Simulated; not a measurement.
# Pmn2_1 (COD entry) Cu3AsS4, displaced supercell (64 atoms): repeated cells from small to large

How do plane waves and support functions scale when Pmn2_1 (COD entry) Cu3AsS4, displaced supercell (64 atoms) is repeated?

Method: Kohn-Sham DFT, PBE, PAW (set soft_2), plane waves.

The database entry behind the starting cell is an old determination (1934), so it need not match the best structure at ambient conditions.

## 1. The starting structure

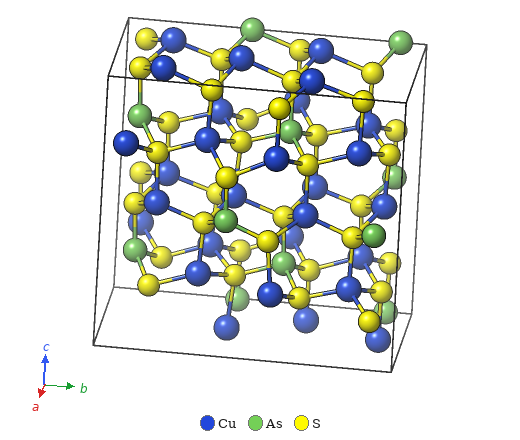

Start, viewed slightly off an axis; copper blue, arsenic green, sulfur yellow. Some periodic images of atoms are drawn too.

The cell holds 64 atoms: 24 Cu, 8 As and 32 S. Its edges and angles: a = 7.430 Å, b = 12.920 Å, c = 12.360 Å, α = 90.0°, β = 90.0°, γ = 90.0°. It derives from Cu3AsS4 (Pmn2_1, COD entry), repeated 1×2×2. Pmn2_1 (COD entry) Cu3AsS4 (cell 7.43, 6.46, 6.18, 90, 90, 90), 1 x 2 x 2 conventional cells; every coordinate displaced by a Gaussian of 0.05 Å.

What the set-up can't give: The main run has no spin polarisation, so moments on Cu can't form in it, and no Hubbard term.

## 2. Plane waves, typed cell on a dense mesh

The typed cell on a k-mesh is the yardstick: it samples like Γ on the cell repeated as often as the mesh has points along each axis. Its own convergence isn't tested.

Contents of input.yaml:

```yaml
crystal:
  lattice:
    - [7.43, 0.0, 0.0]
    - [0.0, 12.92, 0.0]
    - [0.0, 0.0, 12.36]
  atoms:
    - { symbol: Cu, position: [0.00829, 0.07858, 0.24991] }
    - { symbol: Cu, position: [0.4999, 0.41325, 0.99906] }
    - { symbol: Cu, position: [0.76348, 0.17169, 0.4969] }
    - { symbol: Cu, position: [0.74131, 0.32146, 0.24377] }
    - { symbol: Cu, position: [0.25624, 0.32958, 0.24713] }
    - { symbol: Cu, position: [0.25873, 0.17132, 0.4959] }
    - { symbol: As, position: [0.01745, 0.41616, 6.0e-05] }
    - { symbol: As, position: [0.4909, 0.09248, 0.25302] }
    - { symbol: S, position: [0.01511, 0.41601, 0.17963] }
    - { symbol: S, position: [0.49978, 0.08408, 0.42732] }
    - { symbol: S, position: [0.00989, 0.06924, 0.43342] }
    - { symbol: S, position: [0.49948, 0.43042, 0.19508] }
    - { symbol: S, position: [0.73974, 0.15883, 0.18342] }
    - { symbol: S, position: [0.74302, 0.33191, 0.43188] }
    - { symbol: S, position: [0.24211, 0.34326, 0.43445] }
    - { symbol: S, position: [0.25741, 0.16863, 0.18288] }
    - { symbol: Cu, position: [0.9929, 0.0717, 0.75593] }
    - { symbol: Cu, position: [0.50951, 0.41334, 0.49174] }
    - { symbol: Cu, position: [0.75835, 0.16929, 0.99405] }
    - { symbol: Cu, position: [0.7437, 0.32796, 0.7402] }
    - { symbol: Cu, position: [0.26033, 0.33784, 0.74243] }
    - { symbol: Cu, position: [0.24582, 0.16744, 0.98619] }
    - { symbol: As, position: [0.98864, 0.41877, 0.50199] }
    - { symbol: As, position: [0.49288, 0.08391, 0.75036] }
    - { symbol: S, position: [0.00155, 0.41472, 0.66441] }
    - { symbol: S, position: [0.49292, 0.07654, 0.92814] }
    - { symbol: S, position: [0.01062, 0.06385, 0.92919] }
    - { symbol: S, position: [0.49871, 0.42706, 0.68966] }
    - { symbol: S, position: [0.74691, 0.16473, 0.67815] }
    - { symbol: S, position: [0.76491, 0.33609, 0.93073] }
    - { symbol: S, position: [0.24927, 0.33283, 0.93162] }
    - { symbol: S, position: [0.25202, 0.16749, 0.68177] }
    - { symbol: Cu, position: [0.00327, 0.58181, 0.24753] }
    - { symbol: Cu, position: [0.49748, 0.92106, 0.00434] }
    - { symbol: Cu, position: [0.74355, 0.66943, 0.494] }
    - { symbol: Cu, position: [0.75504, 0.8286, 0.23875] }
    - { symbol: Cu, position: [0.246, 0.83293, 0.24919] }
    - { symbol: Cu, position: [0.24318, 0.66742, 0.49054] }
    - { symbol: As, position: [0.00914, 0.91302, 0.00043] }
    - { symbol: As, position: [0.48988, 0.59091, 0.25227] }
    - { symbol: S, position: [0.00325, 0.9176, 0.181] }
    - { symbol: S, position: [0.49221, 0.58394, 0.42522] }
    - { symbol: S, position: [0.99451, 0.56362, 0.44091] }
    - { symbol: S, position: [0.51204, 0.92404, 0.18527] }
    - { symbol: S, position: [0.74174, 0.66424, 0.18596] }
    - { symbol: S, position: [0.74797, 0.83239, 0.42874] }
    - { symbol: S, position: [0.25642, 0.82649, 0.43937] }
    - { symbol: S, position: [0.25146, 0.66371, 0.18357] }
    - { symbol: Cu, position: [0.99681, 0.57748, 0.74991] }
    - { symbol: Cu, position: [0.49399, 0.91673, 0.49745] }
    - { symbol: Cu, position: [0.75512, 0.66748, 0.99447] }
    - { symbol: Cu, position: [0.75651, 0.83819, 0.74441] }
    - { symbol: Cu, position: [0.25737, 0.83527, 0.73922] }
    - { symbol: Cu, position: [0.25174, 0.66266, 0.99749] }
    - { symbol: As, position: [0.00092, 0.91685, 0.499] }
    - { symbol: As, position: [0.49536, 0.5895, 0.74327] }
    - { symbol: S, position: [0.00592, 0.91387, 0.67364] }
    - { symbol: S, position: [0.49165, 0.58895, 0.9292] }
    - { symbol: S, position: [0.00332, 0.57872, 0.93773] }
    - { symbol: S, position: [0.5012, 0.92458, 0.69196] }
    - { symbol: S, position: [0.75534, 0.66866, 0.68359] }
    - { symbol: S, position: [0.75009, 0.84236, 0.93584] }
    - { symbol: S, position: [0.25473, 0.83906, 0.93323] }
    - { symbol: S, position: [0.25937, 0.66495, 0.68649] }
kpoints:
  mp_grid: { grid: [5, 3, 3] }
hamiltonian:
  xc: pbe
scf:
  occupations: { method: gaussian, width: 0.025 }
output:
  forces: true
  stress: true
  populations: true
  dos:
    method: { smearing: { sigma: 0.15 } }
    de: 0.1
    projected: { site_lists: { As: [As], Cu: [Cu], S: [S] } }
  eigenvalues: true
```

Started as:

```bash
dft run input.yaml --threads 8 --pin off --max-ram 15872MiB --backend cpu --events-out ev --progress --plain --runs-dir out
```

Numbers of over 12 decimals in the logs are rounded to 6 here.

The log of the run:

```text
Engine: dft, aarch64-unknown-linux-gnu
Pseudopotentials: kind: paw
Pseudopotential: Cu, paw, valence charge 19, recommended cutoff 420 eV (normal), Cu.paw
Pseudopotential: As, paw, valence charge 15, recommended cutoff 420 eV (normal), As.paw
Pseudopotential: S, paw, valence charge 6, recommended cutoff 420 eV (normal), S.paw
Functional definition: PBE
  parameter kappa = 0.804
  parameter beta = 0.066725
  exchange = pbe_x(kappa = kappa, mu = beta*pi^2/3)
  correlation = pbe_c(beta = beta)
Crystal: 64 atoms, lattice volume = 1186.506 Å³
Basis set: ecut = 420 eV, 23195 PW (Γ), exchange–correlation on 100×180×180 points (8 copies of the dense FFT grid, shifted against one another)
Bands: 461, of which v1, the nominal top of the filled ones, is band 384 counted from 1 (383 counted from 0)
Symmetry: 1 space group operations
Space group: P1 (ITA 1), of the structure as read, at distance tolerance 1.1e-4 Å
k-points: 23 of 45 (time reversal used)
Non-local potential: Cu, projectors of the file, l = 0: 3, l = 1: 2, l = 2: 3, l = 3: 1
Non-local potential: As, projectors of the file, l = 0: 2, l = 1: 2, l = 2: 3, l = 3: 1
Non-local potential: S, projectors of the file, l = 0: 2, l = 1: 2, l = 2: 2
PAW form: soft (Blöchl's): semilocal exchange-correlation on the pseudo side does not see the compensation charge
PAW one-centre angular grid: Cu, 590 points (default); XC on 64 Gauss nodes
PAW one-centre angular grid: As, 590 points (default); XC on 64 Gauss nodes
PAW one-centre angular grid: S, 110 points (default); XC on 64 Gauss nodes
Initial density: superposition of atomic densities (neutral atoms: chi_scale 0, normalization atom), corrected by the library's trained network
Initial wavefunctions: pseudopotential atomic-orbital guess
Functional: x = pbe(κ = 0.804, μ = 0.219515), c = pbe(β = 0.066725)
SCF iter   1: F=—  HF=-226729.020128 eV  |F-HF|=—  |Δ(HF+E_count)|=         —  Δρ=2.34e-3  dr2=9.40e-2  ethr=1.77e-3  ⟨swp⟩=6.0  Hψ=40782  notcnv=0  defer=144
preconditioner: auto → Resta (q_TF=auto, 2.538 Å⁻¹)  ε∞=8.8  [insulator: Δε(μ)=0.175 eV  Ē_g=8.615 eV  σ=0.025 eV  W_gap=1.00  n_scr=312 (ndim 8)  ℏωp=24.0 eV  f_vac=0.053  D(μ)=0.00/eV (n_scr^D=0)  ε∞_Penn≈8.8]
SCF iter   2: F=—  HF=-226729.013427 eV  |F-HF|=—  |Δ(HF+E_count)|=   6.70e-3  Δρ=2.14e-3  dr2=3.61e-2  ethr=1.22e-5  ⟨swp⟩=2.0  Hψ=18101  notcnv=0  defer=1587
SCF iter   3: F=—  HF=-226729.010518 eV  |F-HF|=—  |Δ(HF+E_count)|=   2.91e-3  Δρ=1.45e-3  dr2=2.59e-2  ethr=4.70e-6  ⟨swp⟩=2.0  Hψ=17963  notcnv=0  defer=1587
SCF iter   4: F=—  HF=-226729.008707 eV  |F-HF|=—  |Δ(HF+E_count)|=   1.81e-3  Δρ=3.42e-4  dr2=1.72e-3  ethr=3.38e-6  ⟨swp⟩=2.0  Hψ=11872  notcnv=0  defer=1587
SCF iter   5: F=—  HF=-226729.008962 eV  |F-HF|=—  |Δ(HF+E_count)|=   2.55e-4  Δρ=3.92e-4  dr2=1.42e-3  ethr=2.23e-7  ⟨swp⟩=2.0  Hψ=17756  notcnv=0  defer=1587
SCF iter   6: F=—  HF=-226729.008786 eV  |F-HF|=—  |Δ(HF+E_count)|=   1.76e-4  Δρ=8.91e-5  dr2=1.28e-4  ethr=1.85e-7  ⟨swp⟩=2.0  Hψ=12667  notcnv=0  defer=1587
SCF iter   7: F=—  HF=-226729.008797 eV  |F-HF|=—  |Δ(HF+E_count)|=   1.06e-5  Δρ=7.36e-5  dr2=5.47e-5  ethr=1.67e-8  ⟨swp⟩=2.0  Hψ=17687  notcnv=0  defer=1587
SCF iter   8: F=—  HF=-226729.008491 eV  |F-HF|=—  |Δ(HF+E_count)|=   3.06e-4  Δρ=5.43e-5  dr2=2.67e-5  ethr=7.12e-9  ⟨swp⟩=2.0  Hψ=17687  notcnv=0  defer=1587
SCF iter   9: F=—  HF=-226729.008494 eV  |F-HF|=—  |Δ(HF+E_count)|=   3.93e-6  Δρ=2.76e-5  dr2=7.79e-6  ethr=3.47e-9  ⟨swp⟩=2.0  Hψ=17043  notcnv=0  defer=1587
SCF iter  10: F=—  HF=-226729.008499 eV  |F-HF|=—  |Δ(HF+E_count)|=   4.14e-6  Δρ=3.11e-5  dr2=8.14e-6  ethr=1.01e-9  ⟨swp⟩=2.0  Hψ=17687  notcnv=0  defer=1587
SCF iter  11: F=—  HF=-226729.008498 eV  |F-HF|=—  |Δ(HF+E_count)|=   1.08e-6  Δρ=6.86e-6  dr2=5.02e-7  ethr=1.01e-9  ⟨swp⟩=2.0  Hψ=17687  notcnv=0  defer=1587
SCF iter  12: F=—  HF=-226729.008498 eV  |F-HF|=—  |Δ(HF+E_count)|=   1.12e-7  Δρ=2.56e-6  dr2=1.01e-7  ethr=6.53e-11  ⟨swp⟩=2.0  Hψ=12503  notcnv=0  defer=1587
SCF iter  13: F=—  HF=-226729.008498 eV  |F-HF|=—  |Δ(HF+E_count)|=   1.44e-7  Δρ=4.36e-6  dr2=1.77e-7  ethr=1.30e-11  ⟨swp⟩=9.1  Hψ=45432  notcnv=0
SCF iter  14: F=-226729.008498 eV  HF=-226729.008498 eV  |F-HF|=3.25e-8  |Δ(HF+E_count)|=   3.90e-9  Δρ=2.05e-6  dr2=3.93e-8  ethr=1.30e-11  ⟨swp⟩=1.0  Hψ=28198  notcnv=0
SCF 1 converged in 14 iterations: F = -226729.008498 eV  dr2 = 3.93e-8
  greatest PAW one-centre occupation: 1.000 electrons in one spin orbital (limit 2), on the Cu atom at site 18 (counted from 0), in its partial waves of l = 0
SCF converged after 14 iterations
Free energy (F): -226729.008498 eV
Harris-Foulkes:  -226729.008498 eV  (|F-HF|=3.25e-8)
Internal energy: -226729.008497 eV  (E = F + TS)
E sigma→0 (E₀):  -226729.008498 eV
Entropy (-TS):   -0.000000 eV (-0.000 meV/atom)
Fermi energy:    8.746103 eV
--- Per-component energies (eV) ---
  E_band       = -14032.479173
  E_kinetic    = 11451.405557
  E_local      = -152755.865963  (includes V_loc(G=0)·N_el)
  E_nonlocal   = 5086.813434
  E_hartree    = 68889.928388
  E_xc         = -5864.096073
  E_vxc        = -6171.733610  (∫ρ·V_xc dr)
  E_paw        = -73953.517015  (= ΣΔE_a)
  E_vpaw       = -9422.985634  (= ΣTr[D̂ρ^β])
  E_aug_tail   = 0.006813  (compensation charges beyond the density's cutoff)
  E_ewald      = -79583.683639
  E_smearing   = -0.000000  (= −TS)
  E_closure    = -0.000000  (closes the sum)
  Σ components = -226729.008498   (vs F -226729.008498, Δ=0.00e0)
--- Forces (eV/Å), atoms counted from 1 ---
  atom   1  Cu    -0.07883536     0.16941574    -0.06708965
  atom   2  Cu     0.22923805     0.29052377     0.10483082
  atom   3  Cu    -0.14344178    -0.48273197    -0.15839981
  atom   4  Cu     0.23629840     0.52375223     0.03737956
  atom   5  Cu    -0.05376210     0.34542902     0.21194305
  atom   6  Cu    -0.08797519     0.14581409     0.05447194
  atom   7  As    -0.97178717     0.04667337    -0.05158162
  atom   8  As     0.55417211    -1.50501899    -0.88000186
  atom   9  S     -0.61848207    -0.36241019     0.36678021
  atom  10  S      0.20431755     0.23369496     1.20968251
  atom  11  S     -0.11196098     1.88017617    -0.24313017
  atom  12  S      0.27259660    -1.09760564    -0.93565081
  atom  13  S      0.87123056     0.64469909    -0.37592329
  atom  14  S      0.52283020    -0.32599969    -0.34918975
[...]
atom  63  S      0.07096470    -1.06531669    -0.22254573
  atom  64  S     -1.48352519     0.74577125    -0.75963728
  max |Σ_I F_I| component: 2.51e-5 eV/Å
--- Stress (GPa, compression-positive) ---
        1.391519      -0.401186       0.093083
       -0.401186       2.854760      -0.517459
        0.093083      -0.517459       2.550154
  P = ⅓ Tr σ = 2.2655 GPa (22.655 kbar)
--- Band table (eV; the first three rows and the last of 23) ---
  k-point 0: bands = ["-103.6012", "-103.4239", "-103.4218", "-103.4057", [... 445 levels ...], "14.4648", "14.5179", "14.5483", "14.6550", "14.6836", "14.7768", "14.8004", "14.8343", "14.9037", "14.9484", "14.9896", "15.0109"]
[...]
--- Löwdin populations: 64 sites ---
  site symbol       q [e]
     0     Cu     18.3722
     1     Cu     18.3929
     2     Cu     18.3755
[...]
63      S      6.4287
  spilling = 0.007626 (of n_electrons = 768.000000)
```

Run time: 16 min. Hardware: 8 threads of Arm Neoverse V1, shared host; peak memory 11 GiB; 2 h of CPU time.

The program notes that it cut back its work space to fit the memory limit.

Read from the output:

```yaml
free_energy: -226729.0085 eV
free_energy_per_atom: -3542.6408 eV/atom
scf_cycles: 14
pressure: 2.265 GPa
r_m_s_force_component: 0.764 eV/Å
longest_force: 4.37 eV/Å
fermi_energy: 8.746 eV
spacing_of_highest_filled_and_lowest_empty_level: 0.138 eV
spilling_of_the_projection: 0.007626
```

The r.m.s. force component of 0.76 eV/Å sets the scale for the differences below.

## 3. Plane waves, 64 atoms

The typed cell is solved at Γ alone, the coarsest sampling of the series.

input.yaml, the sections that differ from step 2:

```yaml
kpoints:
  mp_grid: { grid: [1, 1, 1] }
output:
  forces: true
# crystal, hamiltonian, scf: as in step 2
```

Wall time 14 s (8 threads); peak memory 1.8 GiB; 1.8 min of CPU time.

It converged in 15 SCF cycles; the log is left out.

The energy lies 112 meV/atom above the dense-mesh reference.

## 4. Support functions, 64 atoms

The typed cell is solved at Γ alone, now in support functions.

This step: Kohn-Sham DFT, PBE, PAW (set soft_2), localised support functions (medium).

input.yaml, as its differences from that of step 3:

```diff
@@ -13,2 +13,4 @@
   occupations: { method: gaussian, width: 0.025 }
+  eigensolver: { kind: { support_functions: { accuracy: medium } } }
+  max_iter: 150
 output:
```

It took 82 s on 8 threads; peak memory 3.3 GiB.

The program notes that the band table was not solved further than the SCF left it, the correction for the support functions is uncertain and it switched symmetry off.

It converged in 15 SCF cycles; the log is left out.

The energy lies 110 meV/atom above the dense-mesh reference, and 1.9 meV/atom below plane waves of the same size, an offset between the two bases that leaves the sampling error alike.

## 5. Plane waves, 128 atoms

The cell is repeated and solved at Γ in plane waves, whose cost grows towards the cube of the size.

This step: Kohn-Sham DFT, PBE, PAW (set soft_2), plane waves.

input.yaml, the sections that differ from step 4:

```yaml
crystal:
  lattice:
    - [7.43, 0.0, 0.0]
    - [0.0, 12.92, 0.0]
    - [0.0, 0.0, 12.36]
  atoms:
    [... the 64 atom lines of step 2 ...]
  supercell: [2, 1, 1]
scf:
  occupations: { method: gaussian, width: 0.025 }
# kpoints, hamiltonian, output: as in step 4
```

The log of the run:

```text
[...]
Crystal: 128 atoms, lattice volume = 2373.011 Å³
Basis set: ecut = 420 eV, 46367 PW (Γ), exchange–correlation on 200×180×180 points (8 copies of the dense FFT grid, shifted against one another)
Bands: 896, of which v1, the nominal top of the filled ones, is band 768 counted from 1 (767 counted from 0)
Symmetry: 2 space group operations
[...]
k-points: 1
[...]
SCF iter   1: F=—  HF=-453456.784087 eV  |F-HF|=—  |Δ(HF+E_count)|=         —  Δρ=2.82e-3  dr2=2.40e-1  ethr=1.77e-3  ⟨swp⟩=6.0  Hψ=3388  notcnv=0  defer=9
[...]
SCF iter   3: F=—  HF=-453456.755641 eV  |F-HF|=—  |Δ(HF+E_count)|=   5.45e-3  Δρ=1.82e-3  dr2=7.47e-2  ethr=5.46e-6  ⟨swp⟩=2.0  Hψ=1552  notcnv=0  defer=114
automatic band count: iteration 3 solves 890 bands in place of 896: the levels show a gap, and the empty bands left out lie too high to hold charge; the band table lists the bands solved (type scf.n_extra_bands for more)
SCF iter   4: F=—  HF=-453456.748441 eV  |F-HF|=—  |Δ(HF+E_count)|=   7.20e-3  Δρ=4.08e-4  dr2=3.90e-3  ethr=4.86e-6  ⟨swp⟩=2.0  Hψ=1101  notcnv=0  defer=114
SCF iter   5: F=—  HF=-453456.748763 eV  |F-HF|=—  |Δ(HF+E_count)|=   3.22e-4  Δρ=4.07e-4  dr2=3.21e-3  ethr=2.54e-7  ⟨swp⟩=2.0  Hψ=1544  notcnv=0  defer=114
[...]
SCF iter  11: F=—  HF=-453456.748843 eV  |F-HF|=—  |Δ(HF+E_count)|=   3.92e-6  Δρ=8.15e-6  dr2=1.53e-6  ethr=1.15e-9  ⟨swp⟩=2.0  Hψ=1524  notcnv=0  defer=114
SCF iter  12: F=-453456.748843 eV  HF=-453456.748843 eV  |F-HF|=1.93e-7  |Δ(HF+E_count)|=   2.43e-7  Δρ=3.86e-6  dr2=4.29e-7  ethr=6.51e-11  ⟨swp⟩=3.0  Hψ=2429  notcnv=0
SCF 1 converged in 12 iterations: F = -453456.748843 eV  dr2 = 4.29e-7
[...]
SCF converged after 12 iterations
Free energy (F): -453456.748843 eV
[...]
Internal energy: -453456.748827 eV  (E = F + TS)
E sigma→0 (E₀):  -453456.748835 eV
Entropy (-TS):   -0.000016 eV (-0.000 meV/atom)
Fermi energy:    8.747449 eV
[...]
Σ components = -453456.748843   (vs F -453456.748843, Δ=0.00e0)
--- Forces (eV/Å), atoms counted from 1 ---
  atom   1  Cu    -0.06927297     0.16118315    -0.02624114
  atom   2  Cu     0.22441037     0.30183701     0.13916492
  atom   3  Cu    -0.12699759    -0.46356033    -0.15448639
  atom   4  Cu     0.22164239     0.49342594     0.01919086
  atom   5  Cu    -0.04473776     0.31233526     0.20311114
  atom   6  Cu    -0.07912440     0.16344166     0.04578408
  [... forces on the other 122 atoms ...]
  max |Σ_I F_I| component: 6.20e-5 eV/Å
```

Run time: 55 s. Hardware: 8 threads; peak memory 4.8 GiB.

The program repeats the typed cell 2×1×1 times, 128 atoms in all; totals in the log are those of the whole repeated cell, and force differences are taken after averaging over the copies of each atom.

The energy lies 9.91 meV/atom above the dense-mesh reference.

(Part 1 of 2 ends here.)

[Logs are printed without paths, hosts, clocks, repeated set-up lines and the standing remarks that a program may print on its own settings, such as how far it seeks lower states.]

[Hosts, paths, dates, database ids (printed as entryN), source tags and the programs' standing remarks are cut or masked in the printed files.]
